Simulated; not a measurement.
# MgO: the dielectric function

Periclase (MgO) in the cubic space group Fm3̄m, a = 4.217 Å. The program computed the response with PBE, for independent particles, on a mesh of 10 × 10 × 10 k-points, with Gaussian lines of 0.25 eV full width.

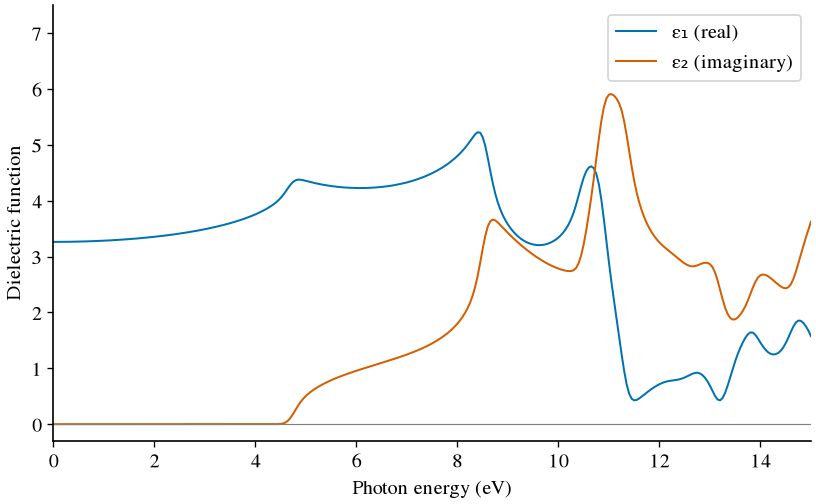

With the ions held still, the dielectric constant at zero frequency is 3.26; its root, 1.81, is the refractive index between the lattice vibrations and the gap. ε₂ is largest at 11.1 eV, where it reaches 5.91, with a further clear peak at 8.7 eV. ε₁ stays positive throughout the range shown. The smallest vertical gap on the mesh is 4.71 eV.

Weak waves in the curves can still stem from the k-mesh. No excitons are included, and in a crystal with so wide a gap they dominate the measured onset. Local fields are left out too. PBE as a rule gives too small a gap, so direct absorption probably starts at a higher energy in the real crystal.

Measured cost: 4.5 s on 4 threads of Arm Neoverse N1, shared host (SCF and optical response, PBE, MgO, 2 atoms, k-mesh 9×9×9, cutoff 420 eV, dense mesh 10×10×10).
